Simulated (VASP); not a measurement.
**Ba2CaTeO6: the relaxed cell at several levels**

Which functional gives the lattice of Ba2CaTeO6 as experiment finds it, and is a dearer one worth its cost? The levels: LDA, PBEsol, r2SCAN, r2SCAN + rVV10, optB88-vdW, r2SCAN + D4 and BLYP + D3(BJ). LASPH is on for some levels and off for others; the table marks which. The start is a computed cell from the Materials Project.

Program: VASP 6.6.1. Level of theory: LDA; plane waves and PAW (Ba_sv, Ca_sv, Te, O), in the first sound run; inputs show where later runs differ. Results are calculated unless marked as measured.

Experimental background.

For Ba2CaTeO6, cubic double perovskite (elpasolite type) (by-product crystal from melt in porcelain crucible, 293 K), “Crystal structures of the triple perovskites Ba2K2Te2O9 and Ba2KNaTe2O9, and redetermination of the double perovskite Ba2CaTeO6” (2018, pmc:6038633) gives, by single-crystal X-ray diffraction: lattice constant a 8.3536 ± 0.0014 Å.

This is a report of a sequence of runs, with most program output left out.

### Step 1. Starting point

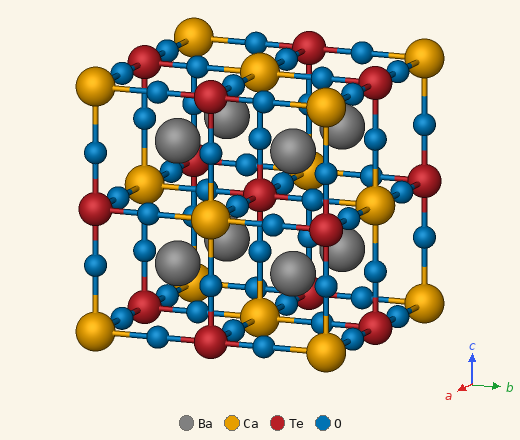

The starting structure, seen slightly off an axis (barium grey, calcium orange, tellurium red, oxygen blue). This picture shows the conventional cell, with its axes. Some periodic images of atoms are drawn too.

Structure file:

```cif
data_structure
_symmetry_space_group_name_H-M 'Fm-3m'
_symmetry_Int_Tables_number 225
_cell_length_a 8.5086
_cell_length_b 8.5086
_cell_length_c 8.5086
_cell_angle_alpha 90.000
_cell_angle_beta 90.000
_cell_angle_gamma 90.000
_cell_volume 616.00
loop_
_atom_site_label
_atom_site_type_symbol
_atom_site_symmetry_multiplicity
_atom_site_Wyckoff_symbol
_atom_site_fract_x
_atom_site_fract_y
_atom_site_fract_z
_atom_site_occupancy
Ba1 Ba 8 c 0.25000 0.25000 0.75000 1
Ca1 Ca 4 a 0.00000 0.00000 0.00000 1
Te1 Te 4 b 0.50000 0.00000 0.00000 1
O1 O 24 e 0.50000 0.22993 0.00000 1
```

### Step 2. Relaxation with LDA

The start need not lie at this functional's minimum. ISIF = 3 frees volume, shape and positions, and EDIFFG sets the threshold on forces and stress at which the search stops. LDA, the lowest rung, knows the local density alone.

Contents of INCAR:

```
SYSTEM = Ba2CaTeO6
PREC = Accurate
ENCUT = 560
EDIFF = 1E-06
NELM = 100
ISMEAR = -1
SIGMA = 0.05
LREAL = .FALSE.
ALGO = Normal
GGA = CA
NBANDS = 46
LORBIT = 11
LWAVE = .FALSE.
LCHARG = .FALSE.
KPAR = 8
IBRION = 2
NSW = 60
ISIF = 3
EDIFFG = -0.01
```

Contents of POSCAR:

```
Ba2CaTeO6
1.0
    0.0000000000      4.2543230000      4.2543230000
    4.2543230000      0.0000000000      4.2543230000
    4.2543230000      4.2543230000      0.0000000000
Ba Ca Te O
2 1 1 6
Direct
    0.7500000000      0.7500000000      0.7500000000
    0.2500000000      0.2500000000      0.2500000000
    0.0000000000      0.0000000000      0.0000000000
    0.5000000000      0.5000000000      0.5000000000
    0.7299290000      0.2700710000      0.7299290000
    0.7299290000      0.2700710000      0.2700710000
    0.7299290000      0.7299290000      0.2700710000
    0.2700710000      0.2700710000      0.7299290000
    0.2700710000      0.7299290000      0.7299290000
    0.2700710000      0.7299290000      0.2700710000
```

Contents of KPOINTS:

```
Automatic mesh
0
Gamma
5 5 5
0 0 0
```

Potentials, in the order of the species: Ba_sv, Ca_sv, Te and O (PBE family, release 64).

The run is started by

```sh
$ mpirun -np 8 vasp_std
```

The job ended after 72 s (8 MPI ranks of Intel Xeon 6975P-C (Granite Rapids), shared host; peak memory 2.7 GiB; 9.5 min of CPU time).

The gap is read on the k-mesh alone, so it is an upper bound where the band edges lie off the mesh. Harder data sets than Ba_sv exist (the GW ones), and pressures, volumes and forces can shift noticeably with them. The PAW data sets were made with PBE, though LDA sets exist; this is a small mismatch. The run keeps the 48 symmetry operations of its start, so it cannot find a distortion of lower symmetry.

Relaxation path:

```
step  energy less that of the first step (eV)  largest force (eV/Å)  pressure (GPa)  volume (Å³)
   1                                   0.0000                0.1356           -7.68       154.00
   2                                  -0.0462                1.2346            8.03       138.12
   3                                  -0.2255                0.5257           -0.28       145.24
   4                                  -0.2546                0.1123            0.07       143.44
   5                                  -0.2560                0.0005           -0.01       143.76
```

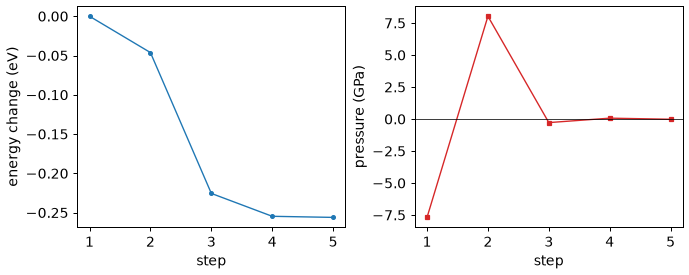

Energy and pressure along the relaxation.

```
conventional cell, symmetrised  before  after  change
                         a (Å)   8.509  8.316  -2.3 %
                         b (Å)   8.509  8.316  -2.3 %
                         c (Å)   8.509  8.316  -2.3 %
              volume (Å³/atom)   15.40  14.38  -6.6 %
```

The atoms that moved most (Å, as changes of fractional coordinates times the final cell):

```
atom      dx      dy      dz  length
  O6  -0.015   0.000   0.000   0.015
  O8   0.000   0.000  -0.015   0.015
 O10   0.000  -0.015   0.000   0.015
  O5   0.000   0.015   0.000   0.015
  O7   0.000   0.000   0.015   0.015
  O9   0.015   0.000   0.000   0.015
```

The relaxed structure:

```xyz
10
Lattice="0.0000 4.1579 4.1579 4.1579 0.0000 4.1579 4.1579 4.1579 0.0000" Properties=species:S:1:pos:R:3 pbc="T T T"
Ba    6.2368    6.2368    6.2368
Ba    2.0789    2.0789    2.0789
Ca    0.0000    0.0000    0.0000
Te    4.1579    4.1579    4.1579
O     4.1579    6.0850    4.1579
O     2.2308    4.1579    4.1579
O     4.1579    4.1579    6.0850
O     4.1579    4.1579    2.2308
O     6.0850    4.1579    4.1579
O     4.1579    2.2308    4.1579
```

This step gave:

```yaml
electrons: 72
bands: 46
irreducible_k_points: 10
symmetry_operations: 48
free_energy_toten: -70.2088 eV
fermi_energy: 4.297 eV
pressure: -0.01485 GPa
metallic: no
valence_top_at_k: 0, 0, 0
conduction_bottom_at_k: 0, 0, 0
least_direct_gap_at_k: 0, 0, 0
scf_cycles_over_all_ionic_steps: 50
gap_on_the_k_mesh: 3.488 eV
least_direct_gap_on_the_k_mesh: 3.488 eV
```

It ends with forces under 0.001 eV/Å and a pressure of -0.01 GPa. The conventional cell has a = 8.316 Å.

### Step 3. Relaxation with PBEsol

This step: PBEsol; plane waves and PAW (Ba_sv, Ca_sv, Te, O) (VASP 6.6.1).

PBEsol restores the gradient expansion of exchange and is tuned for the cells of solids.

INCAR, as its differences from that of step 2:

```diff
@@ -9,3 +9,3 @@
 ALGO = Normal
-GGA = CA
+GGA = PS
 NBANDS = 46
```

POSCAR is that of step 2.

KPOINTS is that of step 2.

The run is started by

```sh
$ mpirun -np 8 vasp_std
```

It took 74 s on 8 MPI ranks; peak memory 3.3 GiB; 9.7 min of CPU time.

The PAW data sets were made with PBE, which is usual practice but a small mismatch for other functionals.

Relaxation path:

```
step  energy less that of the first step (eV)  largest force (eV/Å)  pressure (GPa)  volume (Å³)
   1                                   0.0000                0.0938           -4.39       154.00
   2                                  -0.0239                0.6465            3.82       144.79
   3                                  -0.0743                0.2917           -0.15       148.83
   4                                  -0.0842                0.0395            0.03       147.78
   5                                  -0.0844                0.0004            0.01       147.91
```

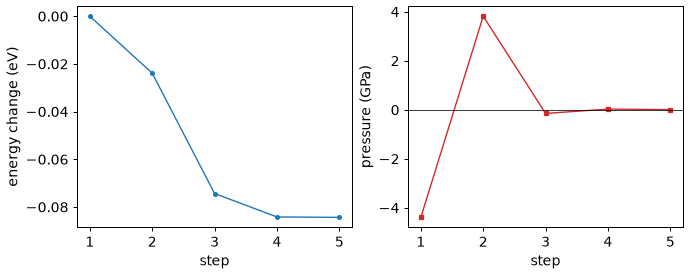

Energy and pressure along the relaxation.

```
conventional cell, symmetrised  before  after  change
                         a (Å)   8.509  8.395  -1.3 %
                         b (Å)   8.509  8.395  -1.3 %
                         c (Å)   8.509  8.395  -1.3 %
              volume (Å³/atom)   15.40  14.79  -4.0 %
```

The relaxed structure:

```
Ba Ca Te O
1.0
     0.00000    4.19746    4.19746
     4.19746    0.00000    4.19746
     4.19746    4.19746    0.00000
Ba Ca Te O
2 1 1 6
Direct
  0.75000 0.75000 0.75000
  0.25000 0.25000 0.25000
  0.00000 0.00000 0.00000
  0.50000 0.50000 0.50000
  0.73094 0.26906 0.73094
  0.73094 0.26906 0.26906
  0.73094 0.73094 0.26906
  0.26906 0.26906 0.73094
  0.26906 0.73094 0.73094
  0.26906 0.73094 0.26906
```

This step gave:

| Property | Result |
| --- | --- |
| free energy (TOTEN) | -65.7677 eV |
| Fermi energy | 4.255 eV |
| pressure | 0.007913 GPa |
| SCF cycles over all ionic steps | 48 |
| gap on the k-mesh | 3.262 eV |
| least direct gap on the k-mesh | 3.262 eV |

It ends at 14.79 Å³/atom, -4.0 % from the start, with 0.01 GPa left. The conventional cell has a = 8.395 Å.

### Step 4. Relaxation with r2SCAN

This step: r2SCAN; plane waves and PAW (Ba_sv, Ca_sv, Te, O) (VASP 6.6.1).

r2SCAN adds the kinetic-energy density, costs more than a GGA and is run with LASPH.

INCAR, as its differences from that of step 3:

```diff
@@ -9,3 +9,4 @@
 ALGO = Normal
-GGA = PS
+METAGGA = R2SCAN
+LASPH = .TRUE.
 NBANDS = 46
```

POSCAR is that of step 3.

KPOINTS is that of step 3.

The run is started by

```sh
$ mpirun -np 8 vasp_std
```

Run time: 3.5 min. Hardware: 8 MPI ranks; peak memory 3.5 GiB; 28 min of CPU time.

The steps of the relaxation:

```csv
step,energy less that of the first step (eV),largest force (eV/Å),pressure (GPa),volume (Å³)
1,0.0000,0.5191,-3.98,154.00
2,0.0351,0.8628,5.20,145.63
3,-0.0684,0.0465,-0.18,150.11
4,-0.0684,0.0590,-0.09,150.03
5,-0.0689,0.0072,0.04,149.73
```

| conventional cell, symmetrised | before | after | change |
| --- | --- | --- | --- |
| a (Å) | 8.509 | 8.429 | -0.9 % |
| b (Å) | 8.509 | 8.429 | -0.9 % |
| c (Å) | 8.509 | 8.429 | -0.9 % |
| volume (Å³/atom) | 15.40 | 14.97 | -2.8 % |

Final coordinates:

```
Ba Ca Te O
1.0
     0.00000    4.21466    4.21466
     4.21466    0.00000    4.21466
     4.21466    4.21466    0.00000
Ba Ca Te O
2 1 1 6
Direct
  0.75000 0.75000 0.75000
  0.25000 0.25000 0.25000
  0.00000 0.00000 0.00000
  0.50000 0.50000 0.50000
  0.72883 0.27117 0.72883
  0.72883 0.27117 0.27117
  0.72883 0.72883 0.27117
  0.27117 0.27117 0.72883
  0.27117 0.72883 0.72883
  0.27117 0.72883 0.27117
```

It ends at 14.97 Å³/atom, -2.8 % from the start, with 0.04 GPa left. The conventional cell has a = 8.429 Å.

### Step 5. Relaxation with r2SCAN + rVV10

This step: r2SCAN with rVV10; plane waves and PAW (Ba_sv, Ca_sv, Te, O) (VASP 6.6.1).

LUSE_VDW switches on a nonlocal correlation term for dispersion.

INCAR, as its differences from that of step 4:

```diff
@@ -10,2 +10,6 @@
 METAGGA = R2SCAN
+LUSE_VDW = .TRUE.
+IVDW_NL = 2
+BPARAM = 11.95
+CPARAM = 0.0093
 LASPH = .TRUE.
```

POSCAR is that of step 4.

KPOINTS is that of step 4.

The run is started by

```sh
$ mpirun -np 8 vasp_std
```

The job ended after 14 min (8 MPI ranks; peak memory 6.4 GiB).

Relaxation path:

```
step  energy less that of the first step (eV)  largest force (eV/Å)  pressure (GPa)  volume (Å³)
   1                                   0.0000                0.4863           -5.04       154.00
   2                                   0.0450                1.0281            6.40       143.46
   3                                  -0.0979                0.1301           -0.33       149.03
   4                                  -0.0979                0.1440           -0.23       148.94
   5                                  -0.1007                0.0000            0.06       148.25
```

```
conventional cell, symmetrised  before  after  change
                         a (Å)   8.509  8.401  -1.3 %
                         b (Å)   8.509  8.401  -1.3 %
                         c (Å)   8.509  8.401  -1.3 %
              volume (Å³/atom)   15.40  14.83  -3.7 %
```

Final coordinates:

```xyz
10
Lattice="0.0000 4.2007 4.2007 4.2007 0.0000 4.2007 4.2007 4.2007 0.0000" Properties=species:S:1:pos:R:3 pbc="T T T"
Ba    6.3011    6.3011    6.3011
Ba    2.1004    2.1004    2.1004
Ca    0.0000    0.0000    0.0000
Te    4.2007    4.2007    4.2007
O     4.2007    6.1273    4.2007
O     2.2741    4.2007    4.2007
O     4.2007    4.2007    6.1273
O     4.2007    4.2007    2.2741
O     6.1273    4.2007    4.2007
O     4.2007    2.2741    4.2007
```

It ends at 14.83 Å³/atom, -3.7 % from the start, with 0.06 GPa left. The conventional cell has a = 8.401 Å. Against plain r2SCAN, the dispersion term moves a by -0.3 %.

### Step 6. Relaxation with optB88-vdW

This step: optB88-vdW; plane waves and PAW (Ba_sv, Ca_sv, Te, O) (VASP 6.6.1).

optB88-vdW pairs nonlocal correlation with a B88-type exchange refitted to the binding of molecular dimers.

INCAR, as its differences from that of step 5:

```diff
@@ -9,7 +9,7 @@
 ALGO = Normal
-METAGGA = R2SCAN
+GGA = BO
+AGGAC = 0
 LUSE_VDW = .TRUE.
-IVDW_NL = 2
-BPARAM = 11.95
-CPARAM = 0.0093
+PARAM1 = 0.1833333333
+PARAM2 = 0.22
 LASPH = .TRUE.
```

POSCAR is that of step 5.

KPOINTS is that of step 5.

The run is started by

```sh
$ mpirun -np 8 vasp_std
```

Run time: 11 min. Hardware: 8 MPI ranks; peak memory 7.2 GiB; 84 min of CPU time.

It ends at 15.17 Å³/atom, -1.5 % from the start, with 0.00 GPa left. The conventional cell has a = 8.467 Å.

### Step 7. Relaxation with r2SCAN + D4

This step: r2SCAN with D4; plane waves and PAW (Ba_sv, Ca_sv, Te, O) (VASP 6.6.1).

A dispersion term adds the long-range attraction that semilocal functionals lack. D4 lets the coefficients depend on atomic charges too.

INCAR, as its differences from that of step 6:

```diff
@@ -9,7 +9,8 @@
 ALGO = Normal
-GGA = BO
-AGGAC = 0
-LUSE_VDW = .TRUE.
-PARAM1 = 0.1833333333
-PARAM2 = 0.22
+METAGGA = R2SCAN
+IVDW = 13
+VDW_S6 = 1
+VDW_S8 = 0.6018749
+VDW_A1 = 0.51559235
+VDW_A2 = 5.77342911
 LASPH = .TRUE.
```

POSCAR is that of step 6.

KPOINTS is that of step 6.

The run is started by

```sh
$ mpirun -np 8 vasp_std
```

Run time: 3.6 min. Hardware: 8 MPI ranks; peak memory 3.4 GiB.

It ends at 14.86 Å³/atom, -3.5 % from the start, with 0.06 GPa left. The conventional cell has a = 8.408 Å. Against plain r2SCAN, the dispersion term moves a by -0.3 %.

### Step 8. Relaxation with BLYP + D3(BJ)

This step: BLYP with D3(BJ); plane waves and PAW (Ba_sv, Ca_sv, Te, O) (VASP 6.6.1).

BLYP comes from molecular chemistry and underbinds dense solids. D3 with Becke-Johnson damping keeps a finite attraction at short range.

INCAR, as its differences from that of step 7:

```diff
@@ -9,9 +9,12 @@
 ALGO = Normal
-METAGGA = R2SCAN
-IVDW = 13
+GGA = B5
+ALDAX = 1
+AGGAX = 1
+AGGAC = 1
+ALDAC = 0
+IVDW = 12
 VDW_S6 = 1
-VDW_S8 = 0.6018749
-VDW_A1 = 0.51559235
-VDW_A2 = 5.77342911
-LASPH = .TRUE.
+VDW_S8 = 2.6996
+VDW_A1 = 0.4298
+VDW_A2 = 4.2359
 NBANDS = 46
```

POSCAR is that of step 7.

KPOINTS is that of step 7.

The run is started by

```sh
$ mpirun -np 8 vasp_std
```

Elapsed: 2.1 min, on 8 MPI ranks; peak memory 3.3 GiB; 17 min of CPU time.

It ends at 15.17 Å³/atom, -1.5 % from the start, with 0.00 GPa left. The conventional cell has a = 8.465 Å.

### Step 9. The cells as a table

This step: relaxed cells at several levels; plane waves and PAW (VASP 6.6.1).

No new run; the numbers come from the runs before.

Lengths are those of the conventional cell; cost is the wall time of each run, as given at its step, times its ranks, without the set-up around it; LASPH differs between rows, which moves results and costs too. Results by level, by row:

```csv
level,volume (Å³/atom),change from the start (%),a (Å),cost (core minutes),LASPH
LDA,14.38,-6.6,8.316,9.6,off
PBEsol,14.79,-4,8.395,9.87,off
r2SCAN,14.97,-2.8,8.429,28.3,on
r2SCAN + rVV10,14.83,-3.7,8.401,116,on
optB88-vdW,15.17,-1.5,8.467,84.7,on
r2SCAN + D4,14.86,-3.5,8.408,28.9,on
BLYP + D3(BJ),15.17,-1.5,8.465,16.8,off
```

### Step 10. Summary of results

- volume, LDA: 14.38 Å³/atom
- volume, PBEsol: 14.79 Å³/atom
- volume, r2SCAN: 14.97 Å³/atom
- volume, r2SCAN + rVV10: 14.83 Å³/atom
- volume, optB88-vdW: 15.17 Å³/atom
- volume, r2SCAN + D4: 14.86 Å³/atom
- volume, BLYP + D3(BJ): 15.17 Å³/atom

What this shows: For Ba2CaTeO6 the levels give volumes between 14.38 Å³/atom (LDA) and 15.17 Å³/atom (optB88-vdW), a spread of 5.6 %, while the cost of the finished runs spans a factor of 12. Within 1 % of experiment on every length: LDA, PBEsol, r2SCAN, r2SCAN + rVV10 and r2SCAN + D4. The nearest, LDA, is among the cheap ones. Thermal and zero-point expansion, often some tenths of a per cent in length, bear on this order: with the measured lengths lowered by an assumed 0.4 % the nearest is still LDA. The costs hold the number of ionic steps as well as the price of the functional. Adding rVV10 to r2SCAN changes the volume by -1.0 % (a by -0.3 %). Adding D4 to r2SCAN changes the volume by -0.8 % (a by -0.3 %). Within 0.02 Å all end in space group Fm-3m; the runs can't lower the symmetry of the start. LASPH is on for some levels and off for others, so differences between them are not the functional's alone. Each is a single relaxation on the plane waves of the start cell, so larger changes of volume carry a basis-set error that was not tested here.

Computed beside measured:

```
              quantity  measured             LDA          PBEsol          r2SCAN  r2SCAN + rVV10      optB88-vdW     r2SCAN + D4   BLYP + D3(BJ)
lattice constant a (Å)    8.3536  8.316 (-0.5 %)  8.395 (+0.5 %)  8.429 (+0.9 %)  8.401 (+0.6 %)  8.467 (+1.4 %)  8.408 (+0.7 %)  8.465 (+1.3 %)
```

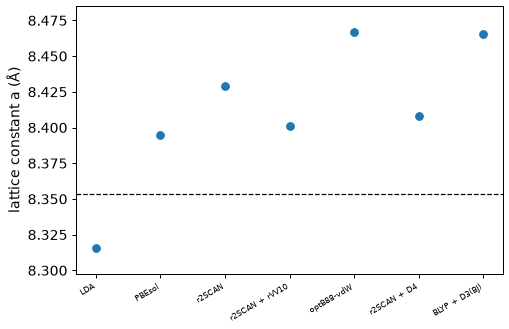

The lattice constant a by level; the dashed line is the measured value.

Measured values from pmc:6038633 (2018).

**Verdict.** For the lattice constant a, of the levels listed nearest comes LDA (-0.5 %, good agreement) and farthest optB88-vdW (+1.4 %, fair agreement). The grades are ours: good and fair within 0.7 and 1.5 % for the lattice constant a. Zero-point motion and thermal expansion (measured at up to 293 K) are not in the computed lattice constants.

[Lines on the potential files, build, host, timing and source positions are cut from VASP's logs without a mark.]

[Logs are printed without paths, hosts, clocks, repeated set-up lines and the standing remarks that a program may print on its own settings, such as how far it seeks lower states.]

[Hosts, paths, dates, database ids (printed as entryN), source tags and the programs' standing remarks are cut or masked in the printed files.]

[A measured line is paired with the nearest computed mode of its activity, which favours agreement.]

[In band tables of VASP the shares of atoms and orbitals are scaled to a sum of 1 inside the atoms' spheres.]
